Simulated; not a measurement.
Single-point calculation of Rh

Rh (P6₃/mmc, 4 atoms in the cell), computed with DFT LDA, scalar-relativistic, plane waves, PAW, PAW set soft_1, no spin polarisation.

The structure derives from a Materials Project entry.

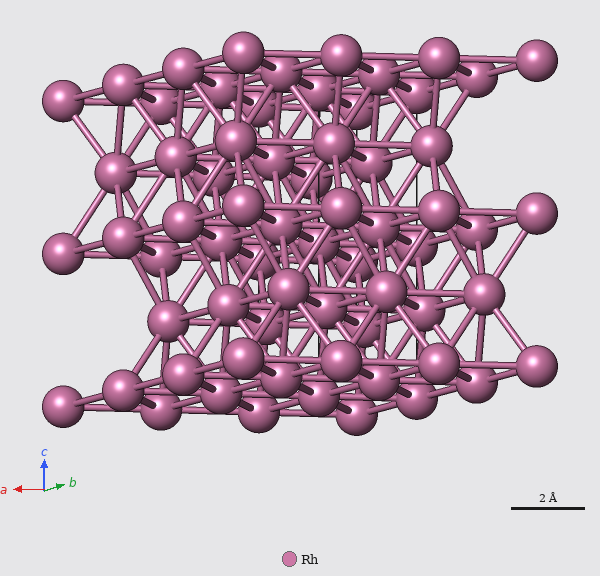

Fig. 1: The input geometry (ball-and-stick view of the cell of the calculation, repeated 3 × 3 × 1, seen at an oblique angle). An atom can appear more than once, as a periodic image.

### Key numbers

```csv
quantity,value
outcome,converged
space group (tolerance 0.01 Å),P6₃/mmc (194)
electrons treated,68
free energy,−25114.4975 eV
Fermi energy,21.495 eV
gap on the k-point mesh,none (metallic)
pressure,−15.70 GPa
largest force (length of the vector),under 0.001 eV/Å
hardware,"2 threads of Arm Neoverse N1, 98 GiB of memory available, shared host"
wall time,18 s (CPU time 36 s)
peak memory,0.48 GiB
```

### Notes

The program warns: the PAW datasets were made with another functional. The cell is under a tension of 15.7 GPa at this level, so it is not at its equilibrium volume.

### The input
```yaml
crystal:
  lattice:
    - [2.737, 0.0, 0.0]
    - [-1.3685, 2.3703115302, 0.0]
    - [0.0, 0.0, 8.6668814394]
  atoms:
    - { symbol: Rh, position: [0.0, 0.0, 0.0] }
    - { symbol: Rh, position: [0.3333333333, 0.6666666667, 0.25] }
    - { symbol: Rh, position: [0.0, 0.0, 0.5] }
    - { symbol: Rh, position: [0.6666666667, 0.3333333333, 0.75] }
basis:
  ecutwfc: 420
kpoints:
  mp_grid: { grid: [18, 18, 6] }
hamiltonian:
  xc: lda
  pseudopotentials: { kind: paw, paw: { folder: soft_1 } }
scf:
  occupations: { method: gaussian, width: 0.15 }
output:
  forces: true
  stress: true
  eigenvalues: true
  write_density: true
  write_potential: true
  elf: true
  volumetric_format: npy
```

Launch command:
```bash
dft run input.yaml --threads 2 --pin off --max-ram 4096MiB --backend cpu --events-out ev --progress --plain --runs-dir out
```

### Output
```
Warning: [file] the record states the generating functional pbe (its physics header spells it `PBE`), which answers neither for hamiltonian.xc's functional nor for the lda family's — results may be inconsistent (PPs are generated against a specific XC)
Engine: dft, aarch64-unknown-linux-gnu
Pseudopotentials: kind: paw
Pseudopotential: Rh, paw, valence charge 17, recommended cutoff 420 eV (normal), [file]
Functional definition: SPW92
  exchange = slater_x
  correlation = pw_c
Crystal: 4 atoms, lattice volume = 56.227 Å³
Basis set: ecut = 420 eV, 1103 PW (Γ)
Bands: 41, of which v1, the nominal top of the filled ones, is band 34 counted from 1 (33 counted from 0)
Symmetry: 24 space group operations
Space group: P63/mmc (ITA 194), of the structure as read, at distance tolerance 3.8e-5 Å
k-points: 148 of 1944
Non-local potential: Rh, projectors of the file, l = 0: 3, l = 1: 2, l = 2: 2, l = 3: 1
PAW form: soft (Blöchl's): semilocal exchange-correlation on the pseudo side does not see the compensation charge
PAW frozen core: Rh, regenerated for the run's functional, and the local potential with it (the file was generated under x = pbe(κ = 0.804, μ = 0.2195149727645171), c = pbe(β = 0.06672455060314922))
PAW one-centre angular grid: Rh, 590 points (default); XC on 64 Gauss nodes
Initial density: superposition of atomic densities (chi_scale 0.1, normalization cell)
Initial wavefunctions: pseudopotential atomic-orbital guess
Functional: x = slater, c = lda
SCF iter   1: F=—  HF=-25117.020276 eV  |F-HF|=—  |Δ(HF+E_count)|=         —  Δρ=1.21e-1  dr2=7.88e0  ethr=3.10e-3  ⟨swp⟩=5.1  Hψ=18874  notcnv=0
preconditioner: auto → Kerker (q_TF=auto, 2.816 Å⁻¹)  [metal: Δε(μ)=0.019 eV  Ē_g=6.506 eV  σ=0.150 eV  W_gap=0.07  n_scr=24 (ndim 8)  ℏωp=29.7 eV  f_vac=0.000  D(μ)=4.88/eV (n_scr^D=64)]
SCF iter   2: F=—  HF=-25114.967036 eV  |F-HF|=—  |Δ(HF+E_count)|=    2.05e0  Δρ=5.45e-2  dr2=1.54e0  ethr=3.10e-3  ⟨swp⟩=2.0  Hψ=10761  notcnv=0  defer=88
SCF iter   3: F=—  HF=-25114.500512 eV  |F-HF|=—  |Δ(HF+E_count)|=   4.67e-1  Δρ=1.03e-2  dr2=2.77e-2  ethr=2.27e-3  ⟨swp⟩=2.0  Hψ=9502  notcnv=0  defer=88
SCF iter   4: F=—  HF=-25114.497635 eV  |F-HF|=—  |Δ(HF+E_count)|=   2.88e-3  Δρ=1.17e-3  dr2=6.32e-4  ethr=4.07e-5  ⟨swp⟩=2.2  Hψ=11075  notcnv=0  defer=76
SCF iter   5: F=—  HF=-25114.497550 eV  |F-HF|=—  |Δ(HF+E_count)|=   8.47e-5  Δρ=3.12e-4  dr2=3.46e-5  ethr=9.30e-7  ⟨swp⟩=2.0  Hψ=8549  notcnv=0  defer=76
SCF iter   6: F=—  HF=-25114.497547 eV  |F-HF|=—  |Δ(HF+E_count)|=   3.20e-6  Δρ=6.68e-5  dr2=1.87e-6  ethr=5.09e-8  ⟨swp⟩=2.5  Hψ=10979  notcnv=0  defer=76
SCF iter   7: F=—  HF=-25114.497547 eV  |F-HF|=—  |Δ(HF+E_count)|=   2.82e-7  Δρ=1.80e-5  dr2=1.26e-7  ethr=2.75e-9  ⟨swp⟩=2.6  Hψ=9963  notcnv=0  defer=76
SCF iter   8: F=-25114.497547 eV  HF=-25114.497547 eV  |F-HF|=5.50e-9  |Δ(HF+E_count)|=   1.77e-8  Δρ=4.25e-6  dr2=7.82e-9  ethr=1.47e-10  ⟨swp⟩=9.6  Hψ=32621  notcnv=0
SCF 1 converged in 8 iterations: F = -25114.497547 eV  dr2 = 7.82e-9
  greatest PAW one-centre occupation: 0.998 electrons in one spin orbital (limit 2), on the Rh atom at site 0 (counted from 0), in its partial waves of l = 0
SCF converged after 8 iterations
Free energy (F): -25114.497547 eV
Harris-Foulkes:  -25114.497547 eV  (|F-HF|=5.50e-9)
Internal energy: -25114.431236 eV  (E = F + TS)
E sigma→0 (E₀):  -25114.464391 eV
Entropy (-TS):   -0.066311 eV (-16.578 meV/atom)
Fermi energy:    21.495272 eV
--- Per-component energies (eV) ---
  E_band       = -395.812939
  E_kinetic    = 2145.598318
  E_local      = -6014.973412  (includes V_loc(G=0)·N_el)
  E_nonlocal   = 1215.917197
  E_hartree    = 2217.218598
  E_xc         = -801.473688
  E_vxc        = -1009.836472  (∫ρ·V_xc dr)
  E_paw        = -13920.010172  (= ΣΔE_a)
  E_vpaw       = -1166.949874  (= ΣTr[D̂ρ^β])
  E_aug_tail   = 0.000178  (compensation charges beyond the density's cutoff)
  E_ewald      = -9959.198182
  E_core_change = 2.489928  (= ΣΔE_core)
  E_smearing   = -0.066311  (= −TS)
  E_closure    = 0.000000  (closes the sum)
  Σ components = -25114.497547   (vs F -25114.497547, Δ=0.00e0)
--- Forces (eV/Å), atoms counted from 1 ---
  atom   1  Rh     0.00000000     0.00000000    -0.00000000
  atom   2  Rh     0.00000000    -0.00000000     0.00000000
  atom   3  Rh     0.00000000     0.00000000     0.00000000
  atom   4  Rh     0.00000000     0.00000000     0.00000000
  max |Σ_I F_I| component: 4.21e-30 eV/Å
--- Stress (GPa, compression-positive) ---
      -18.593709       0.000000       0.000000
       -0.000000     -18.593709       0.000000
        0.000000       0.000000      -9.916004
  P = ⅓ Tr σ = -15.7011 GPa (-157.011 kbar)
--- Band table (eV; the first three rows and the last of 148) ---
  k-point 0: bands = ["-57.2075", "-57.1571", "-57.1395", "-57.0885", "-25.4897", "-25.1263", "-25.1254", "-24.8662", "-24.8662", "-24.8215", "-24.8215", "-24.7951", "-24.7951", "-24.7503", "-24.7500", "-24.7500", "13.5760", "15.4332", "15.4564", "15.4727", "18.3344", "18.3344", "18.3408", "18.3408", "18.4406", "18.4813", "18.6925", "18.8292", "18.8292", "18.9305", "18.9305", "19.9828", "19.9828", "20.5413", "20.5413", "21.1565", "21.1565", "21.9460", "21.9460", "22.4738", "30.2199"]
  k-point 1: bands = ["-57.2055", "-57.1658", "-57.1307", "-57.0905", "-25.4775", "-25.2211", "-25.0298", "-24.8643", "-24.8643", "-24.8280", "-24.8280", "-24.7886", "-24.7886", "-24.7633", "-24.7519", "-24.7519", "13.6483", "15.0740", "15.4927", "15.6410", "18.2881", "18.3577", "18.3577", "18.3700", "18.3700", "18.6582", "18.7830", "18.7830", "18.8791", "18.8791", "18.9289", "20.0390", "20.0390", "20.5243", "20.5243", "21.2097", "21.2097", "21.8967", "21.8967", "22.1852", "30.5886"]
  k-point 2: bands = ["-57.1998", "-57.1789", "-57.1175", "-57.0964", "-25.4416", "-25.3092", "-24.9396", "-24.8589", "-24.8589", "-24.8395", "-24.8395", "-24.8013", "-24.7771", "-24.7771", "-24.7574", "-24.7574", "13.8606", "14.6229", "15.5476", "15.6727", "18.3174", "18.4241", "18.4241", "18.4511", "18.4511", "18.5638", "18.6775", "18.6775", "18.7543", "18.7543", "19.6666", "20.1741", "20.1741", "20.4551", "20.4551", "21.3604", "21.3604", "21.4630", "21.7591", "21.7591", "31.5491"]
  k-point 147: bands = ["-57.0892", "-57.0892", "-57.0717", "-57.0717", "-25.2805", "-25.2805", "-25.2647", "-25.2647", "-25.1292", "-25.1292", "-25.1260", "-25.1260", "-24.9387", "-24.9387", "-24.9167", "-24.9167", "16.3660", "16.3660", "16.9298", "16.9298", "17.2670", "17.2670", "17.5025", "17.5025", "18.3923", "18.3923", "18.4126", "18.4126", "19.8441", "19.8441", "20.5478", "20.5478", "21.6272", "21.6272", "21.8824", "21.8824", "28.0199", "28.0199", "28.1212", "28.1212", "28.8614"]
```

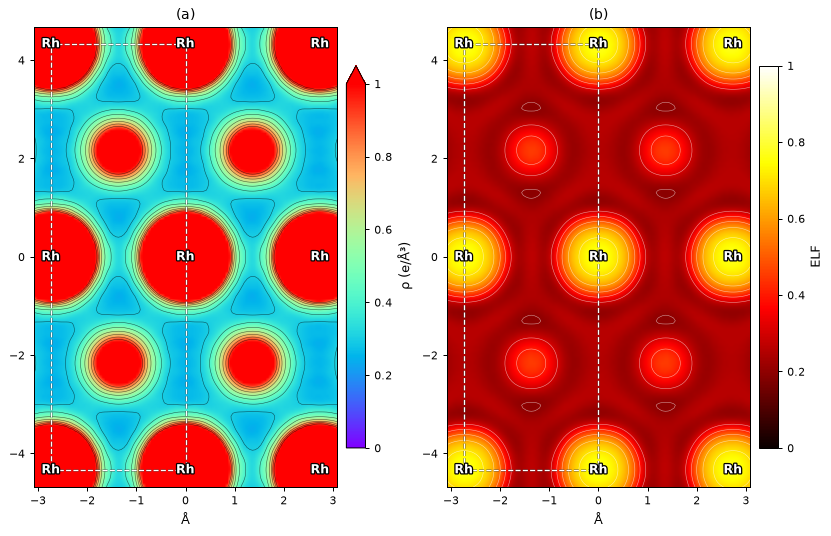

Fig. 2: (a) valence charge density (pseudo); (b) electron localisation function on the (100) plane of the conventional cell. The section cuts through Rh sites. Rh–Rh (2.74 Å): the density is about 0.32 e/Å³ at the midpoint; the ELF is about 0.25 at the midpoint; no shared electron pair. Away from the nuclei the density in this plane falls to 0.24 e/Å³ at its lowest. The strong features right at Rh lie inside the PAW spheres (semicore, d or f shells) and say nothing about bonding. The fields are those of the smooth PAW valence density.

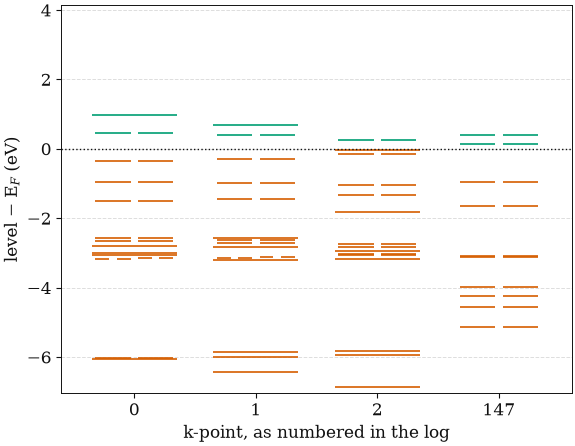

Fig. 3: Kohn–Sham levels near the Fermi level (dotted) at the few k-points that the log prints; levels within 0.02 eV of each other stand side by side. The system is metallic on the full mesh.
